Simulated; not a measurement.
# Y₅Sb₃: crystal structure

Y₅Sb₃ in the hexagonal space group P6₃/mcm; a = 8.989 Å and c = 6.326 Å. The picture shows the structure after relaxing cell and atoms with PBE.

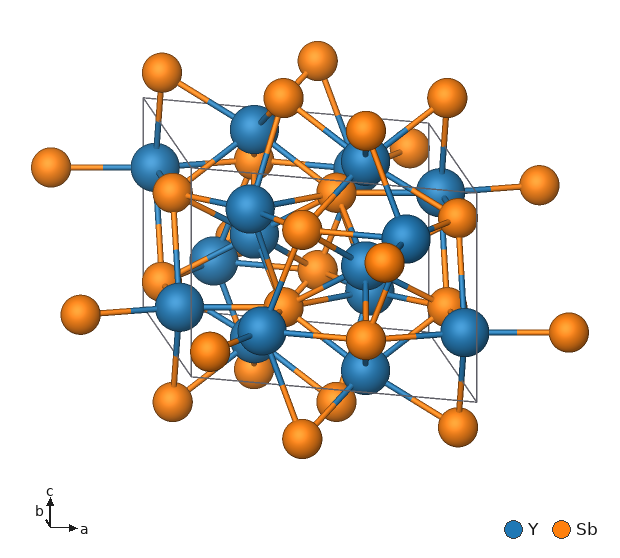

Thin lines mark the conventional cell. Atoms beyond the cell are drawn where they complete the neighbours of those inside.

Of the 10 Y atoms in the cell, 4 have six Sb neighbours, 3.20 Å away. The other 6 have five Sb neighbours, two at 3.06 Å and three at 3.27–3.41 Å. Each Sb is bound to nine Y. The bonds link all atoms into one three-dimensional net.

The conventional cell holds 2 formula units in 442.7 Å³, which makes a density of 6.08 g/cm³. The run says nothing on whether this crystal structure is the stable one.

The run (cell relaxation, PBE, spin-polarised, Y5Sb3, 16 atoms, k-mesh 5×5×6, cutoff 420 eV) took 1.9 min on 4 threads of Intel Xeon Platinum 8488C (Sapphire Rapids), shared host.
